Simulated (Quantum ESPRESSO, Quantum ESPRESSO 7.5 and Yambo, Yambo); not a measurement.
# ZnSe (Stilleite): a self-consistent loop beyond G0W0, cycle by cycle

Aim: iterate the self-energy on ZnSe (Stilleite) and follow the gap from cycle to cycle.

Method: PBE and many-body steps on it, plane waves, in Quantum ESPRESSO 7.5 and Yambo 5.3.0.

**What was measured.**

- Gap 2.695 ± 0.003 eV: excitonic gap from free-exciton PL, not corrected for exciton binding; photoluminescence; 300 K; bulk crystal (Bridgman-grown crystal, polished and etched) (“Alloy Disordering Effects on the Thermal Conductivity and Energy Gap Temperature Dependence of Cd1−xZnxSe Ternary Crystals Grown by the Bridgman Method”, 2023, pmc:10253836).

## 1. Starting point

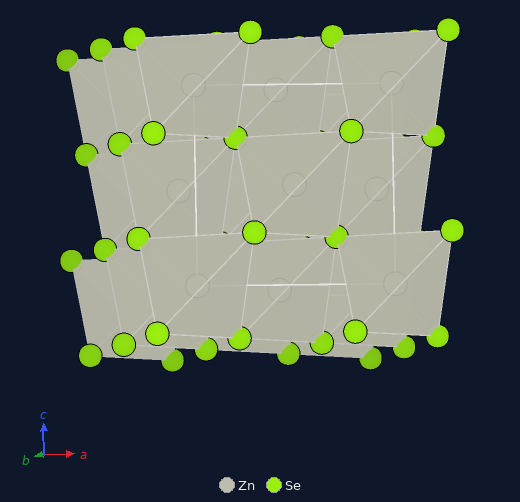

The cell as given, slightly off an axis (zinc light grey, selenium green). 1×2×1 cells are drawn. This picture shows the conventional cell, with its axes. Some periodic images of atoms are drawn too.

Coordinates:

```cif
data_structure
_symmetry_space_group_name_H-M 'F-43m'
_symmetry_Int_Tables_number 216
_cell_length_a 5.6676
_cell_length_b 5.6676
_cell_length_c 5.6676
_cell_angle_alpha 90.000
_cell_angle_beta 90.000
_cell_angle_gamma 90.000
_cell_volume 182.05
loop_
_atom_site_label
_atom_site_type_symbol
_atom_site_symmetry_multiplicity
_atom_site_Wyckoff_symbol
_atom_site_fract_x
_atom_site_fract_y
_atom_site_fract_z
_atom_site_occupancy
Zn1 Zn 4 a 0.00000 0.00000 0.00000 1
Se1 Se 4 d 0.25000 0.25000 0.75000 1
```

The cell and positions come from the Crystallography Open Database and are kept as given unless a step says otherwise.

## 2. Empty states on the mesh, 4×4×4 mesh, 125 bands

This step: Quantum ESPRESSO 7.5; DFT, PBE, plane waves, norm-conserving pseudopotentials.

The sums over transitions need many empty states on a uniform mesh; this step solves for them.

pw.in

```
&control
  calculation = 'nscf'
  prefix = 'x'
  outdir = 'o'
  pseudo_dir = 'pseudo'
/
&system
  ibrav = 0
  nat = 2
  ntyp = 2
  ecutwfc = 104.0
  nbnd = 125
  force_symmorphic = .true.
/
&electrons
  conv_thr = 1e-9
  electron_maxstep = 80
  diago_full_acc = .true.
  diago_thr_init = 5e-6
/
ATOMIC_SPECIES
  Zn 65.38 Zn.upf
  Se 78.971 Se.upf
CELL_PARAMETERS angstrom
  -0.0000000000 2.8338000000 2.8338000000
  2.8338000000 -0.0000000000 2.8338000000
  2.8338000000 2.8338000000 0.0000000000
ATOMIC_POSITIONS crystal
  Zn 0.0000000000 0.0000000000 0.0000000000
  Se 0.2500000000 0.2500000000 0.2500000000
K_POINTS automatic
  4 4 4 0 0 0
```

Run with:

```sh
$ OMP_NUM_THREADS=1 mpirun -n 8 pw.x -nk 4 -in pw.in > pw.out
```

What it wrote:

```text
Program PWSCF v.7.5 starts

     This program is part of the open-source Quantum ESPRESSO suite
     for quantum simulation of materials; please cite
         "P. Giannozzi et al., J. Phys.:Condens. Matter 21 395502 (2009);
         "P. Giannozzi et al., J. Phys.:Condens. Matter 29 465901 (2017);
         "P. Giannozzi et al., J. Chem. Phys. 152 154105 (2020);
     in publications or presentations arising from this work. More details at

     Atomic positions and unit cell read from directory:
     o/x.save/

     Message from routine setup:
[...]
66.8190  66.8190  66.8650  68.6406  68.6406  68.7404  68.8674  68.8674
     [... 4 further rows ...]
    95.5763  95.5763  96.3390  96.3390  96.7881  96.7946  96.8405  96.8405
    98.0513  98.0513  98.0984 100.6297 100.6297

          k = 0.3536 0.0000 0.0000 (  5457 PWs)   bands (ev):

     [... further k-points ...]

     highest occupied, lowest unoccupied level (ev):     8.7791   10.0703

     XML data file, pseudopotentials, collected wavefunctions

=------------------------------------------------------------------------------=
   JOB DONE.
=------------------------------------------------------------------------------=
```

The job ended after 6.1 s (8 MPI ranks of Arm Neoverse V2, shared host; peak memory 0.61 GiB).

Numbers from this step:

| Item | Value |
| --- | --- |
| gap | 1.291 eV |
| k of the valence top | 0, 0, 0 |
| k of the conduction bottom | 0, 0, 0 |
| least direct gap | 1.291 eV |
| k points computed | 8 |
| lowest point of the top converged band, above the valence top | 88.1296 eV |

On this mesh the gap is 1.291 eV.

The density comes from a self-consistent run that is not shown.

## 3. Conversion and set-up

This step: Yambo 5.3.0; conversion and set-up on PBE, plane waves, norm-conserving pseudopotentials.

The states are converted to the many-body program's format and the q mesh is built.

Run with:

```sh
$ (cd o/x.save; p2y > p2y.log; mv SAVE ../..); yambo > setup.log
```

What it wrote:

```text
 Yambo, version 5.3.0

 [02] CORE Variables Setup
 =========================

  [02.01] Unit cells
  ==================

  Cell kind             :  FCC
  Atoms in the cell     :  Zn  Se
  number of Zn atoms    :  1
  number of Se atoms    :  1

  List of atomic masses
  Mass of Zn    :  65.38000
  Mass of Se    :  78.97100

  List of atomic coordinates    : [cc]
  Zn1       :  0.000000  0.000000  0.000000  order 1
  Se1       :  2.677553  2.677553  2.677553  order 2

  Alat factors          :  5.355106  5.355106  5.355106 [a.u.]
  Direct lattice volume :  307.1384 [a.u.]
[...]
==========================================

 IBZ Q-points                                      :   8
 BZ  Q-points                                      :   64

 K/Q-points units:
 rlu = crystal or reduced units; cc = cartesian coordinates; iku = interal k-units

 Q [1]          [rlu]:  0.000000  0.000000  0.000000
 Q [2]          [rlu]:  0.33641E-17  0.33641E-17  0.25000
 Q [3]          [rlu]: -0.67283E-17 -0.67283E-17 -0.50000
[...]
Q [7]          [rlu]:  0.12061E-16 -0.50000     -0.50000
 Q [8]          [rlu]:  0.250000 -0.500000 -0.250000

  [03.01] X indexes
  =================

   [03.01.01] Sigma indexes
   ========================

 [06] Game Over & Game summary
```

## 4. G0W0

Now the one-shot GW correction: screening in the RPA, then the self-energy of the levels asked for.

This step: G0W0 on PBE, plane waves, norm-conserving pseudopotentials.

gw1.in

```
HF_and_locXC
gw0
dyson
ppa
em1d
rim_cut
RandQpts= 1000000
RandGvec= 1 RL
EXXRLvcs= 104 Ry
VXCRLvcs= 416 Ry
Chimod= "HARTREE"
% BndsRnXp
 1 | 125 |
%
NGsBlkXp= 14.5 Ry
% LongDrXp
 1 | 1 | 1 |
%
% GbndRnge
 1 | 125 |
%
DysSolver= "n"
ExtendOut
PPAPntXp= 27.21138 eV
% QPkrange
 1 | 8 | 15 | 26 |
%
```

Run with:

```sh
$ OMP_NUM_THREADS=1 mpirun -n 8 yambo -F gw1.in -J gw1 -C gw1 > gw1.log
```

What it wrote:

```text
 Yambo, version 5.3.0

 [02] CORE Variables Setup
 =========================

  [... cell, symmetries and grids as in the set-up ...]

  [02.05] Energies & Occupations
  ==============================

  [X] === General ===
  [X] Electronic Temperature                        :  0.000000  0.000000 [eV K]
  [X] Bosonic    Temperature                        :  0.000000  0.000000 [eV K]
  [X] Finite Temperature mode                       : no
  [X] El. density                                   :  0.96675E+24 [cm-3]
  [X] Fermi Level                                   :  8.779089 [eV]

  [X] === Gaps and Widths ===
  [X] Conduction Band Min                           :  1.291205 [eV]
  [X] Valence Band Max                              :  0.000000 [eV]
  [X] Filled Bands                                  :  22
  [X] Empty Bands                                   :   23  125
  [X] Direct Gap                                    :  1.291205 [eV]
  [X] Direct Gap localized at k                     :  1
  [X] Indirect Gap                                  :  1.291205 [eV]
  [X] Indirect Gap between kpts                     :  1  1
  [X] Last valence band width                       :  2.657666 [eV]
  [X] 1st conduction band width                     :  4.197883 [eV]

 [03] Transferred momenta grid and indexing
 ==========================================

 IBZ Q-points                                      :   8
 BZ  Q-points                                      :   64

 K/Q-points units:
 rlu = crystal or reduced units; cc = cartesian coordinates; iku = interal k-units

 Q [1]          [rlu]:  0.000000  0.000000  0.000000
 Q [2]          [rlu]:  0.33641E-17  0.33641E-17  0.25000
 Q [3]          [rlu]: -0.67283E-17 -0.67283E-17 -0.50000
 Q [4]          [rlu]: -0.60307E-17  0.25000      0.25000
 Q [5]          [rlu]: -0.10514E-16  0.25000      0.50000
 Q [6]          [rlu]: -0.67283E-17  0.25000     -0.25000
 Q [7]          [rlu]:  0.12061E-16 -0.50000     -0.50000
 Q [8]          [rlu]:  0.250000 -0.500000 -0.250000

 [04] Coloumb potential Random Integration (RIM)
 ===============================================

  [04.01] RIM initialization
  ==========================

  * Diagonal components only detected *

  8 x (sBL volume)        :  0.100952 [a.u.]
  sBZ random points       :  1000000
  Points outside the sBZ  :   7968281
  RL volume               :  0.807617 [a.u.]
  Integrated volume       :  0.810832 [a.u.]

  [04.02] RIM integrals
  =====================

  Gamma point sphere radius             :  0.084461 [a.u.]
  Points outside the sphere             :   800476
  [Int_sBZ(q=0) 1/q^2]*(Vol_sBZ)^(-1/3) =:  7.776341
                                 should be <:  7.795600

  Summary of Coulomb integrals for non-metallic bands |Q|[au] RIM/Bare

  Q [1] 0.100000E-4 0.997530 * Q [2] 0.254029 1.068455
  Q [4] 0.293327 1.068048 * Q [6] 0.414827 1.030576
  Q [5] 0.486428 1.023062 * Q [3] 0.508057 1.020719
  Q [7] 0.586654 1.016898 * Q [8] 0.655899 1.013831

 [05] Dipoles
 ============

  [05.01] Setup: observables and procedures
  =========================================

 [06] Dynamic Dielectric Matrix (PPA)
 ====================================

 [SLK-Inversion]  Pools        :  2
 [SLK-Inversion]  BLACS grid   :  2  2

 [WR./gw1//ndb.pp]---------------------------------------------------------------
  Brillouin Zone Q/K grids (IBZ/BZ)                :    8   64    8   64
  RL vectors                                       :   6615 [WF]
  Coulomb cutoff potential                         : none
  Electronic Temperature                           :  0.000000 [K]
  Bosonic    Temperature                           :  0.000000 [K]
  PPA    diel. fun.  energies                      : Perdew, Burke & Ernzerhof(X)+Perdew, Burke & Ernzerhof(C)
  wavefunctions                                    : Perdew, Burke & Ernzerhof(X)+Perdew, Burke & Ernzerhof(C)
  Global Gauge                                     : length
  X matrix size                                    :  307
  X band range                                     :    1  125
  X e/h energy range                               : -1.000000 -1.000000 [eV]
  X Time ordering                                  : R
  X Hxc Kernel                                     : HARTREE
  X Drude frequency                                :  0.000000  0.000000
  X poles                                          :  100.0000 [o/o]
  RL vectors in the sum                            :   6615
  [r,Vnl] included                                 : yes
  Field direction                                  :  0.577350E-5  0.577350E-5  0.577350E-5
  BZ energy Double Grid                            : no
  BZ energy DbGd points                            : 0
  BZ Q point size factor                           : -1.000000
  X Optical Averaged directions                    : none

 [07] Local Exchange-Correlation + Non-Local Fock
 ================================================

 [VXC] Plane waves :   44039
 [EXS] Plane waves :   5601

 QP @ state[ 1 ] K range:   1   8
 QP @ state[ 1 ] b range:  15  26

 [xc] Functional : Perdew, Burke & Ernzerhof(X)+Perdew, Burke & Ernzerhof(C)
 [xc] LIBXC used to calculate xc functional
  PP Number of Atomic Species                      :  2
  NLCC RL compoments                               :   44039
  PP Number of Atomic Species                      :  2
  NLCC RL compoments                               :   44039

 [xc] E_xc :  -44.07142 [Ha]
      E_xc :  -88.14284 [Ry]

  Local XC kind (lXC) : Perdew, Burke & Ernzerhof(X)+Perdew, Burke & Ernzerhof(C)
  Non-Local XC kind (nlXC) : Hartree-Fock

  Corrections @ K [1] :  [eV]
 <15|nlXC|15> = -39.80675 -0.11804E-16 <15|lXC|15> = -30.37049 -0.11329E-14
 <16|nlXC|16> = -39.80664  0.30162E-17 <16|lXC|16> = -30.37049  0.75527E-15
 <17|nlXC|17> = -39.80664 -0.26322E-16 <17|lXC|17> = -30.37049  0.37763E-15
 <18|nlXC|18> = -41.79287 -0.11436E-16 <18|lXC|18> = -32.14146 -0.94408E-16
 <19|nlXC|19> = -41.79287  0.19504E-17 <19|lXC|19> = -32.14146 -0.75527E-15
 <20|nlXC|20> = -19.77194  0.46857E-17 <20|lXC|20> = -17.09315  0.37763E-15
[...]
Corrections @ K [2] :  [eV]
[...]
Corrections @ K [3] :  [eV]
[...]
Corrections @ K [4] :  [eV]
[...]
Corrections @ K [5] :  [eV]
[...]
[... 2 further k-points ...]
  Corrections @ K [8] :  [eV]
[...]
<24|nlXC|24> = -9.115654 -0.21622E-17 <24|lXC|24> = -14.25396 -0.37763E-15
 <25|nlXC|25> = -5.853175 -0.36122E-18 <25|lXC|25> = -10.93596  0.000000
 <26|nlXC|26> = -5.621291 -0.28308E-17 <26|lXC|26> = -10.22927 -0.11801E-16

  [07.01] Hartree-Fock occupations report
  =======================================

  [Hartree-Fock] === General ===
  [Hartree-Fock] Electronic Temperature             :  0.000000  0.000000 [eV K]
  [Hartree-Fock] Bosonic    Temperature             :  0.000000  0.000000 [eV K]
  [Hartree-Fock] Finite Temperature mode            : no
  [Hartree-Fock] El. density                        :  0.96675E+24 [cm-3]
  [Hartree-Fock] Fermi Level                        :  8.779089 [eV]

  [Hartree-Fock] === Gaps and Widths ===
  [Hartree-Fock] Conduction Band Min                :  5.177735 [eV]
  [Hartree-Fock] Valence Band Max                   : -2.678894 [eV]
  [Hartree-Fock] Filled Bands                       :  22
  [Hartree-Fock] Empty Bands                        :   23  125
  [Hartree-Fock] Direct Gap                         :  7.856629 [eV]
  [Hartree-Fock] Direct Gap localized at k          :  1
  [Hartree-Fock] Indirect Gap                       :  7.856629 [eV]
  [Hartree-Fock] Indirect Gap between kpts          :  1  1
  [Hartree-Fock] Last valence band width            :  3.160384 [eV]
  [Hartree-Fock] 1st conduction band width          :  4.449727 [eV]

 [08] Dyson equation: Newton solver
 ==================================

  [08.01] G0W0 (W PPA)
  ====================

  [  GW  ] Bands range     :    1  125
  [GW/PPA] G damping       :  0.100000 [eV]

  QP @ state[ 1 ] K range:   1   8
  QP @ state[ 1 ] b range:  15  26

   Sc/G bands                                       :    1  125
   Sc/G damping                                     :  0.100000 ev
   Sc bands terminator                              : no
   Sx RL components                                 :   5601

   QP @ state[ 1 ] K range                          :   1   8
   QP @ state[ 1 ] b range                          :  15  26
   GF energies kind                                 : Perdew, Burke & Ernzerhof(X)+Perdew, Burke & Ernzerhof(C)
   GF WF`s kind                                     : Perdew, Burke & Ernzerhof(X)+Perdew, Burke & Ernzerhof(C)
   Xs energies kind                                 : Perdew, Burke & Ernzerhof(X)+Perdew, Burke & Ernzerhof(C)
   Xs WF`s kind                                     : Perdew, Burke & Ernzerhof(X)+Perdew, Burke & Ernzerhof(C)

 [11] Game Over & Game summary
```

This step gave:

* G0W0 gap on the mesh: 2.041 eV
* starting gap on the mesh: 1.291 eV
* k of the valence top: 0, 0, 0
* k of the conduction bottom: 0, 0, 0
* least direct G0W0 gap on the computed points: 2.041 eV
* Z at the valence top: 0.7955
* Z at the conduction bottom: 0.8129

The gap on the mesh goes from 1.29 eV to 2.04 eV, a correction of +0.75 eV.

## 5. evGW0, cycle 1

This step: evGW0 on PBE, plane waves, norm-conserving pseudopotentials.

gw2.in, as its differences from gw1.in of step 4:

```diff
@@ -27 +27,2 @@
 %
+GfnQPdb= "E < ./gw1/ndb.QP"
```

Run with:

```sh
$ OMP_NUM_THREADS=1 mpirun -n 8 yambo -F gw2.in -J gw2,gw1_W -C gw2 > gw2.log
```

What it wrote:

```text
 Yambo, version 5.3.0

 [02] CORE Variables Setup
 =========================

  [... cell, symmetries and grids as in the set-up ...]

  [02.05] Energies & Occupations
  ==============================

  [X] === General ===
  [X] Electronic Temperature                        :  0.000000  0.000000 [eV K]
  [X] Bosonic    Temperature                        :  0.000000  0.000000 [eV K]
  [X] Finite Temperature mode                       : no
  [X] El. density                                   :  0.96675E+24 [cm-3]
  [X] Fermi Level                                   :  8.779089 [eV]

  [X] === Gaps and Widths ===
  [X] Conduction Band Min                           :  1.291205 [eV]
  [X] Valence Band Max                              :  0.000000 [eV]
  [X] Filled Bands                                  :  22
  [X] Empty Bands                                   :   23  125
  [X] Direct Gap                                    :  1.291205 [eV]
  [X] Direct Gap localized at k                     :  1
  [X] Indirect Gap                                  :  1.291205 [eV]
  [X] Indirect Gap between kpts                     :  1  1
  [X] Last valence band width                       :  2.657666 [eV]
  [X] 1st conduction band width                     :  4.197883 [eV]

 [03] Transferred momenta grid and indexing
 ==========================================

 IBZ Q-points                                      :   8
 BZ  Q-points                                      :   64

 K/Q-points units:
 rlu = crystal or reduced units; cc = cartesian coordinates; iku = interal k-units

 Q [1]          [rlu]:  0.000000  0.000000  0.000000
 Q [2]          [rlu]:  0.33641E-17  0.33641E-17  0.25000
 Q [3]          [rlu]: -0.67283E-17 -0.67283E-17 -0.50000
[...]
[G+QP] Indirect Gap                               :  2.041014 [eV]
  [G+QP] Indirect Gap between kpts                  :  1  1
  [G+QP] Last valence band width                    :  2.931309 [eV]
  [G+QP] 1st conduction band width                  :  4.196859 [eV]

  [coarse-grid] Minimum Bare Gap        [ev]:  1.291205
  [coarse-grid] Minimum Gap Correction  [ev]:  0.749810

  Eqp @ K [1]
  -230.0835 -162.8793 -162.8793 -162.8793 -139.0552  -88.1535  -88.1535  -88.1535
  -52.03274 -52.03274 -52.03274 -52.02819 -52.02819 -14.70336  -7.24407  -7.24373
   -7.24373     -6.88706     -6.88706    -0.561344E-5 -0.227988E-5   0.00000      2.04101      6.75552
[...]
Eqp @ K [2]
[...]
Eqp @ K [3]
[...]
Eqp @ K [4]
[...]
Eqp @ K [5]
[...]
[... 2 further k-points ...]
  Eqp @ K [8]
[...]
20.76599  21.09763  21.40778  23.30046  23.42138  25.93756  27.99226  28.28449
   28.71161  28.85194  29.37995  30.35014  30.45049  32.10908  37.14031  37.32900

 [07] Dipoles
 ============

  [07.01] Setup: observables and procedures
  =========================================

 [08] Dynamic Dielectric Matrix (PPA)
 ====================================

   Sc/G bands                                       :    1  125
   Sc/G damping                                     :  0.100000 ev
   Sc bands terminator                              : no
   Sx RL components                                 :   5601

   QP @ state[ 1 ] K range                          :   1   8
   QP @ state[ 1 ] b range                          :  15  26
   GF energies kind                                 : Perdew, Burke & Ernzerhof(X)+Perdew, Burke & Ernzerhof(C)+ E < ./gw1/ndb.QP + @E Fit
   GF WF`s kind                                     : Perdew, Burke & Ernzerhof(X)+Perdew, Burke & Ernzerhof(C)
   Xs energies kind                                 : Perdew, Burke & Ernzerhof(X)+Perdew, Burke & Ernzerhof(C)
   Xs WF`s kind                                     : Perdew, Burke & Ernzerhof(X)+Perdew, Burke & Ernzerhof(C)

 [13] Game Over & Game summary
```

Numbers from this step:

```yaml
quasiparticle_gap_on_the_mesh: 2.140 eV
gap_of_the_density_functional_on_the_mesh: 1.291 eV
k_of_the_valence_top: 0, 0, 0
k_of_the_conduction_bottom: 0, 0, 0
least_direct_quasiparticle_gap_on_the_computed_points: 2.140 eV
z_at_the_valence_top: 0.7996
z_at_the_conduction_bottom: 0.8224
```

Against G0W0 in Yambo (4×4×4 mesh, 125 bands, screening to 197.3 eV, Godby-Needs plasmon pole), the gap moves by +0.099 eV.

The program's own table gives 2.273 eV, which is too large where the input levels are shifted: this version takes Σc at the unshifted level E₀, yet steps from the shifted one. The value above is the Newton step from E₀, E₀ + Z(Σc + Σx − Vxc), rebuilt from the printed columns.

(Part 1 of 2 ends here.)

[Paths, hosts, dates, memory and timing lines, banners, echoed tables and standing remarks are left out of the program output.]

[Logs are printed without paths, hosts, clocks, repeated set-up lines and the standing remarks that a program may print on its own settings, such as how far it seeks lower states.]

[Runs of the session that timed out or met a known fault of the program may be left out.]

[Hosts, paths, dates, database ids (printed as entryN), source tags and the programs' standing remarks are cut or masked in the printed files.]
